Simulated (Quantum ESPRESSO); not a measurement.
**ScB: fields calculation (part 1 of 2)**

ScB (Pm-3m, 2 atoms in the cell), computed with Kohn-Sham DFT of a periodic cell, vdW-DF-C09, GBRV 1.5 PBE, no spin polarisation (Quantum ESPRESSO 7.5).

The structure was made by swapping elements on the sites of another compound; it need not be a known phase.

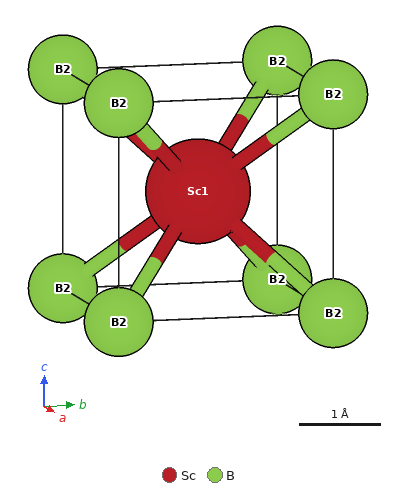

Fig. 1: The structure as given in the input (ball-and-stick view of the cell of the calculation, seen slightly off an axis; atoms are numbered from 1 in the order of the input). An atom can appear more than once, as a periodic image. Near neighbours in the periodic cell (some may lie outside the picture): Sc has 8 B at 2.40 Å; B has 8 Sc at 2.40 Å.

**Results in brief**

```csv
quantity,value
outcome,converged
space group (tolerance 0.01 Å),Pm-3m (221)
electrons treated,14
free energy,−1369.1802 eV
Fermi energy,14.818 eV
gap on the k-point mesh,none (metallic)
pressure,32.95 GPa
largest force (length of the vector),under 0.001 eV/Å
hardware,"1 thread of Intel Xeon (Sapphire Rapids), 16 GiB of memory available, shared host"
wall time,6 min
peak memory,0.11 GiB
```

**Remarks**

Settings chosen away from the usual ones: conv_thr set to 1e-06. Further notes kept with the run: potentials made for another functional. Points of doubt noted for this run: potentials made for another functional. The cell is under a pressure of 33 GPa at this level, so it is not at its equilibrium volume.

**Input file**
```
&CONTROL
  calculation = 'scf'
  prefix = 'pwscf'
  outdir = './tmp'
  pseudo_dir = './pseudo'
  tprnfor = .true.
  tstress = .true.
  disk_io = 'low'
/
&SYSTEM
  ibrav = 0
  nat = 2
  ntyp = 2
  ecutwfc = 45
  ecutrho = 360
  nbnd = 13
  input_dft = 'vdw-df-c09'
  occupations = 'smearing'
  smearing = 'mv'
  degauss = 0.00367493
/
&ELECTRONS
  conv_thr = 1d-06
  electron_maxstep = 120
  mixing_beta = 0.5
/
ATOMIC_SPECIES
Sc    44.9559 sc_pbe_v1.uspp.F.UPF
B     10.8100 b_pbe_v1.4.uspp.F.UPF
CELL_PARAMETERS angstrom
   2.7671067500    0.0000000000    0.0000000000
   0.0000000000    2.7671067500    0.0000000000
   0.0000000000    0.0000000000    2.7671067500
ATOMIC_POSITIONS angstrom
Sc     1.3835533750    1.3835533750    1.3835533750
B      0.0000000000    0.0000000000    0.0000000000
K_POINTS automatic
10 10 10 0 0 0
```

**File pp_density.in**
```
&INPUTPP
  prefix = 'pwscf'
  outdir = './tmp'
  filplot = 'density.dat'
  plot_num = 0
/
&PLOT
  nfile = 1
  filepp(1) = 'density.dat'
  iflag = 3
  output_format = 6
  fileout = 'density.cube'
/
```

**File pp_potential.in**
```
&INPUTPP
  prefix = 'pwscf'
  outdir = './tmp'
  filplot = 'potential.dat'
  plot_num = 11
/
&PLOT
  nfile = 1
  filepp(1) = 'potential.dat'
  iflag = 3
  output_format = 6
  fileout = 'potential.cube'
/
```

**File pp_potential_ks.in**
```
&INPUTPP
  prefix = 'pwscf'
  outdir = './tmp'
  filplot = 'potential_ks.dat'
  plot_num = 1
/
&PLOT
  nfile = 1
  filepp(1) = 'potential_ks.dat'
  iflag = 3
  output_format = 6
  fileout = 'potential_ks.cube'
/
```

Command:
```bash
OMP_NUM_THREADS=1 pw.x -in pw.in > pw.out
OMP_NUM_THREADS=1 pp.x -in pp_density.in > pp_density.out
OMP_NUM_THREADS=1 pp.x -in pp_potential.in > pp_potential.out
OMP_NUM_THREADS=1 pp.x -in pp_potential_ks.in > pp_potential_ks.out
```

**What the program printed**
```
This program is part of the open-source Quantum ESPRESSO suite
     for quantum simulation of materials; please cite
         "P. Giannozzi et al., J. Phys.:Condens. Matter 21 395502 (2009);
         "P. Giannozzi et al., J. Phys.:Condens. Matter 29 465901 (2017);
         "P. Giannozzi et al., J. Chem. Phys. 152 154105 (2020);
          URL
     in publications or presentations arising from this work. More details at

     IMPORTANT: XC functional enforced from input :
     Exchange-correlation= VDW-DF-C09
                           (   1   4  16   0   1   0   0)
     Any further DFT definition will be discarded
     Please, verify this is what you really want

     Message from routine setup:
     using ibrav=0 with symmetry is DISCOURAGED, use correct ibrav instead

     G-vector sticks info
     --------------------
     sticks:   dense  smooth     PW     G-vecs:    dense   smooth      PW
     Sum         777     385    137                16519     5743    1141

     Using Slab Decomposition

     bravais-lattice index     =            0
     lattice parameter (alat)  =       5.2291  a.u.
     unit-cell volume          =     142.9797 (a.u.)^3
     number of atoms/cell      =            2
     number of atomic types    =            2
     number of electrons       =        14.00
     number of Kohn-Sham states=           13
     kinetic-energy cutoff     =      45.0000  Ry
     charge density cutoff     =     360.0000  Ry
     scf convergence threshold =      1.0E-06
     mixing beta               =       0.5000
     number of iterations used =            8  plain     mixing
     Exchange-correlation= VDW-DF-C09
                           (   1   4  16   0   1   0   0)

     celldm(1)=   5.229074  celldm(2)=   0.000000  celldm(3)=   0.000000
     celldm(4)=   0.000000  celldm(5)=   0.000000  celldm(6)=   0.000000

     crystal axes: (cart. coord. in units of alat)
               a(1) = (   1.000000   0.000000   0.000000 )
               a(2) = (   0.000000   1.000000   0.000000 )
               a(3) = (   0.000000   0.000000   1.000000 )

     reciprocal axes: (cart. coord. in units 2 pi/alat)
               b(1) = (  1.000000  0.000000  0.000000 )
               b(2) = (  0.000000  1.000000  0.000000 )
               b(3) = (  0.000000  0.000000  1.000000 )

     PseudoPot. # 1 for Sc read from file:
     sc_pbe_v1.uspp.F.UPF
     Pseudo is Ultrasoft + core correction, Zval = 11.0
     Generated by new atomic code, or converted to UPF format
     Using radial grid of  849 points,  6 beta functions with:
                l(1) =   0
                l(2) =   0
                l(3) =   1
                l(4) =   1
                l(5) =   2
                l(6) =   2
     Q(r) pseudized with  6 coefficients,  rinner =    1.200   1.200   1.200
                                                       1.200   1.200

     PseudoPot. # 2 for B  read from file:
     b_pbe_v1.4.uspp.F.UPF
     Pseudo is Ultrasoft + core correction, Zval =  3.0
     Generated by new atomic code, or converted to UPF format
     Using radial grid of  781 points,  4 beta functions with:
                l(1) =   0
                l(2) =   0
                l(3) =   1
                l(4) =   1
     Q(r) pseudized with  8 coefficients,  rinner =    1.100   1.100   1.100

     atomic species   valence    mass     pseudopotential
     Sc               11.00    44.95590     Sc( 1.00)
     B                 3.00    10.81000     B ( 1.00)

     48 Sym. Ops., with inversion, found

   Cartesian axes

     site n.     atom                  positions (alat units)
         1        Sc     tau(   1) = (   0.5000000   0.5000000   0.5000000  )
         2        B      tau(   2) = (   0.0000000   0.0000000   0.0000000  )

     number of k points=    56  Marzari-Vanderbilt smearing, width (Ry)=  0.0037
                       cart. coord. in units 2pi/alat
        k(    1) = (   0.0000000   0.0000000   0.0000000), wk =   0.0020000
        k(    2) = (   0.0000000   0.0000000   0.1000000), wk =   0.0120000
        k(    3) = (   0.0000000   0.0000000   0.2000000), wk =   0.0120000
        k(    4) = (   0.0000000   0.0000000   0.3000000), wk =   0.0120000
        k(    5) = (   0.0000000   0.0000000   0.4000000), wk =   0.0120000
        k(    6) = (   0.0000000   0.0000000  -0.5000000), wk =   0.0060000
        k(    7) = (   0.0000000   0.1000000   0.1000000), wk =   0.0240000
        k(    8) = (   0.0000000   0.1000000   0.2000000), wk =   0.0480000
        k(    9) = (   0.0000000   0.1000000   0.3000000), wk =   0.0480000
        k(   10) = (   0.0000000   0.1000000   0.4000000), wk =   0.0480000
        k(   11) = (   0.0000000   0.1000000  -0.5000000), wk =   0.0240000
        k(   12) = (   0.0000000   0.2000000   0.2000000), wk =   0.0240000
        k(   13) = (   0.0000000   0.2000000   0.3000000), wk =   0.0480000
        k(   14) = (   0.0000000   0.2000000   0.4000000), wk =   0.0480000
        k(   15) = (   0.0000000   0.2000000  -0.5000000), wk =   0.0240000
        k(   16) = (   0.0000000   0.3000000   0.3000000), wk =   0.0240000
        k(   17) = (   0.0000000   0.3000000   0.4000000), wk =   0.0480000
        k(   18) = (   0.0000000   0.3000000  -0.5000000), wk =   0.0240000
        k(   19) = (   0.0000000   0.4000000   0.4000000), wk =   0.0240000
        k(   20) = (   0.0000000   0.4000000  -0.5000000), wk =   0.0240000
        k(   21) = (   0.0000000  -0.5000000  -0.5000000), wk =   0.0060000
        k(   22) = (   0.1000000   0.1000000   0.1000000), wk =   0.0160000
        k(   23) = (   0.1000000   0.1000000   0.2000000), wk =   0.0480000
        k(   24) = (   0.1000000   0.1000000   0.3000000), wk =   0.0480000
        k(   25) = (   0.1000000   0.1000000   0.4000000), wk =   0.0480000
        k(   26) = (   0.1000000   0.1000000  -0.5000000), wk =   0.0240000
        k(   27) = (   0.1000000   0.2000000   0.2000000), wk =   0.0480000
        k(   28) = (   0.1000000   0.2000000   0.3000000), wk =   0.0960000
        k(   29) = (   0.1000000   0.2000000   0.4000000), wk =   0.0960000
        k(   30) = (   0.1000000   0.2000000  -0.5000000), wk =   0.0480000
        k(   31) = (   0.1000000   0.3000000   0.3000000), wk =   0.0480000
        k(   32) = (   0.1000000   0.3000000   0.4000000), wk =   0.0960000
        k(   33) = (   0.1000000   0.3000000  -0.5000000), wk =   0.0480000
        k(   34) = (   0.1000000   0.4000000   0.4000000), wk =   0.0480000
        k(   35) = (   0.1000000   0.4000000  -0.5000000), wk =   0.0480000
        k(   36) = (   0.1000000  -0.5000000  -0.5000000), wk =   0.0120000
        k(   37) = (   0.2000000   0.2000000   0.2000000), wk =   0.0160000
        k(   38) = (   0.2000000   0.2000000   0.3000000), wk =   0.0480000
        k(   39) = (   0.2000000   0.2000000   0.4000000), wk =   0.0480000
        k(   40) = (   0.2000000   0.2000000  -0.5000000), wk =   0.0240000
        k(   41) = (   0.2000000   0.3000000   0.3000000), wk =   0.0480000
        k(   42) = (   0.2000000   0.3000000   0.4000000), wk =   0.0960000
        k(   43) = (   0.2000000   0.3000000  -0.5000000), wk =   0.0480000
        k(   44) = (   0.2000000   0.4000000   0.4000000), wk =   0.0480000
        k(   45) = (   0.2000000   0.4000000  -0.5000000), wk =   0.0480000
        k(   46) = (   0.2000000  -0.5000000  -0.5000000), wk =   0.0120000
        k(   47) = (   0.3000000   0.3000000   0.3000000), wk =   0.0160000
        k(   48) = (   0.3000000   0.3000000   0.4000000), wk =   0.0480000
        k(   49) = (   0.3000000   0.3000000  -0.5000000), wk =   0.0240000
        k(   50) = (   0.3000000   0.4000000   0.4000000), wk =   0.0480000
        k(   51) = (   0.3000000   0.4000000  -0.5000000), wk =   0.0480000
        k(   52) = (   0.3000000  -0.5000000  -0.5000000), wk =   0.0120000
        k(   53) = (   0.4000000   0.4000000   0.4000000), wk =   0.0160000
        k(   54) = (   0.4000000   0.4000000  -0.5000000), wk =   0.0240000
        k(   55) = (   0.4000000  -0.5000000  -0.5000000), wk =   0.0120000
        k(   56) = (  -0.5000000  -0.5000000  -0.5000000), wk =   0.0020000

     Dense  grid:    16519 G-vectors     FFT dimensions: (  32,  32,  32)

     Smooth grid:     5743 G-vectors     FFT dimensions: (  24,  24,  24)

     Check: negative core charge=   -0.000002

     Initial potential from superposition of free atoms

     starting charge      13.9973, renormalised to      14.0000

     %%%%%%%%%%%%%%%%%%%%%%%%%%%%%%%%%%%%%%%%%%%%%%%%%%%%%%%%%%%%%%%%%%%%%%%%
     %                                                                      %
     % You are using vdW-DF, which was implemented by the Thonhauser group. %
     % Please cite the following two papers that made this development      %
     % possible and the two reviews that describe the various versions:     %
     %                                                                      %
     %   T. Thonhauser et al., PRL 115, 136402 (2015).                      %
     %   T. Thonhauser et al., PRB 76, 125112 (2007).                       %
     %   K. Berland et al., Rep. Prog. Phys. 78, 066501 (2015).             %
     %   D.C. Langreth et al., J. Phys.: Condens. Matter 21, 084203 (2009). %
     %                                                                      %
     % If you are calculating stress with vdW-DF, please also cite:         %
     %                                                                      %
     %   R. Sabatini et al., J. Phys.: Condens. Matter 24, 424209 (2012).   %
     %                                                                      %
     %%%%%%%%%%%%%%%%%%%%%%%%%%%%%%%%%%%%%%%%%%%%%%%%%%%%%%%%%%%%%%%%%%%%%%%%

     %%%%%%%%%%%%%%%%%%%%%%%%%%%%%%%%%%%%%%%%%%%%%%%%%%%%%%%%%%%%%%%%%%%%%%%%
     %                                                                      %
     %  vdW-DF NEWS:                                                        %
     %                                                                      %
     %  * vdW-DF3 is now available. DOI: 10.1021/acs.jctc.0c00471           %
     %    use with input_dft = 'vdW-DF3-opt1' or 'vdW-DF3-opt2'             %
     %                                                                      %
     %  * Unscreened and range-separated hybrid vdW-DF-cx functionals       %
     %    DOI: 10.1063/1.4986522 and 10.1088/1361-648X/ac2ad2               %
     %    use with input_dft = 'vdW-DF-cx0'    and 'vdW-DF-ahcx'            %
     %  * Unscreened and range-separated hybrid vdW-DF2-b86r functionals    %
     %    DOI: 10.1063/1.4986522 and DOI: 10.1103/PhysRevX.12.041003        %
     %    use with input_dft = 'vdW-DF2-br0' and 'vdW-DF2-ahbr'             %
     %                                                                      %
     %%%%%%%%%%%%%%%%%%%%%%%%%%%%%%%%%%%%%%%%%%%%%%%%%%%%%%%%%%%%%%%%%%%%%%%%

     Starting wfcs are   17 randomized atomic wfcs

     Self-consistent Calculation

     iteration #  1     ecut=    45.00 Ry     beta= 0.50
     Davidson diagonalization with overlap
     ethr =  1.00E-02,  avg # of iterations =  2.0

     Threshold (ethr) on eigenvalues was too large:
     Diagonalizing with lowered threshold

     Davidson diagonalization with overlap
     ethr =  7.21E-04,  avg # of iterations =  1.2

     total energy              =    -100.59992724 Ry
     estimated scf accuracy    <       0.09875653 Ry

     iteration #  2     ecut=    45.00 Ry     beta= 0.50
     Davidson diagonalization with overlap
     ethr =  7.05E-04,  avg # of iterations =  2.0

     total energy              =    -100.62883512 Ry
     estimated scf accuracy    <       0.02008719 Ry

     iteration #  3     ecut=    45.00 Ry     beta= 0.50
     Davidson diagonalization with overlap
     ethr =  1.43E-04,  avg # of iterations =  1.2

     total energy              =    -100.63281912 Ry
     estimated scf accuracy    <       0.00034463 Ry

     iteration #  4     ecut=    45.00 Ry     beta= 0.50
     Davidson diagonalization with overlap
     ethr =  2.46E-06,  avg # of iterations =  2.4

     total energy              =    -100.63288770 Ry
     estimated scf accuracy    <       0.00000890 Ry

     iteration #  5     ecut=    45.00 Ry     beta= 0.50
     Davidson diagonalization with overlap
     ethr =  6.35E-08,  avg # of iterations =  2.8

     End of self-consistent calculation

          k = 0.0000 0.0000 0.0000 (   739 PWs)   bands (ev):

   -33.5925 -11.8254 -11.8254 -11.8254   4.4431  14.0079  14.0079  18.2110
    18.2110  18.2110  19.9236  19.9236  19.9236

          k = 0.0000 0.0000 0.1000 (   739 PWs)   bands (ev):

   -33.5780 -11.9412 -11.8144 -11.8144   4.6629  13.8509  14.1037  17.6185
    17.6185  18.1812  19.9535  20.5680  20.5680

          k = 0.0000 0.0000 0.2000 (   739 PWs)   bands (ev):

   -33.5397 -12.2359 -11.7855 -11.7855   5.2846  13.1614  14.3690  16.6935
    16.6935  18.5235  20.0327  21.6714  21.6714

          k = 0.0000 0.0000 0.3000 (   731 PWs)   bands (ev):

   -33.4918 -12.5844 -11.7495 -11.7495   6.2229  11.9077  14.7321  15.9060
    15.9060  19.5287  20.1328  22.7940  22.7940

          k = 0.0000 0.0000 0.4000 (   735 PWs)   bands (ev):

   -33.4527 -12.8553 -11.7201 -11.7201   7.3808  10.4410  15.0626  15.3896
    15.3896  20.2158  20.7392  23.7309  23.7309

          k = 0.0000 0.0000-0.5000 (   708 PWs)   bands (ev):

   -33.4376 -12.9564 -11.7088 -11.7088   8.3466   9.3550  15.1999  15.2105
    15.2105  20.2481  21.3241  24.1296  24.1297

          k = 0.0000 0.1000 0.1000 (   732 PWs)   bands (ev):

   -33.5635 -11.9411 -11.9171 -11.8035   4.8756  13.8785  14.0302  16.9864
    17.3325  18.5058  19.7084  20.8467  21.1577

          k = 0.0000 0.1000 0.2000 (   731 PWs)   bands (ev):

   -33.5254 -12.2222 -11.8962 -11.7751   5.4754  13.2518  14.2137  16.3347
    16.6737  18.8269  19.6505  21.6299  22.0559

          k = 0.0000 0.1000 0.3000 (   733 PWs)   bands (ev):

   -33.4778 -12.5672 -11.8571 -11.7396   6.3758  11.9893  14.5297  15.8449
    15.9979  19.6435  19.7691  22.5866  22.9075

          k = 0.0000 0.1000 0.4000 (   727 PWs)   bands (ev):

   -33.4389 -12.8356 -11.8252 -11.7107   7.4697  10.5635  14.7979  15.4818
    15.5253  19.9079  20.7287  23.4111  23.5596

          k = 0.0000 0.1000-0.5000 (   728 PWs)   bands (ev):

   -33.4239 -12.9359 -11.8129 -11.6996   8.3062   9.6019  14.8900  15.3576
    15.3627  19.9664  21.2612  23.7517  23.8169

          k = 0.0000 0.2000 0.2000 (   726 PWs)   bands (ev):

   -33.4879 -12.2121 -12.1521 -11.7477   6.0071  13.3417  13.5843  16.0977
    16.5419  19.1748  19.2371  21.8098  22.6055

          k = 0.0000 0.2000 0.3000 (   737 PWs)   bands (ev):

   -33.4410 -12.5222 -12.1314 -11.7136   6.7824  12.1658  13.8164  16.0282
    16.2348  19.0709  19.8412  22.3413  22.9170

          k = 0.0000 0.2000 0.4000 (   732 PWs)   bands (ev):

   -33.4026 -12.7837 -12.0935 -11.6859   7.6581  10.9399  14.0764  15.8398
    15.9193  19.2151  20.6832  22.9257  22.9800

          k = 0.0000 0.2000-0.5000 (   728 PWs)   bands (ev):

   -33.3879 -12.8816 -12.0787 -11.6752   8.1883  10.2854  14.1857  15.7325
    15.7921  19.3108  21.1072  22.9627  23.1842

          k = 0.0000 0.3000 0.3000 (   730 PWs)   bands (ev):
```
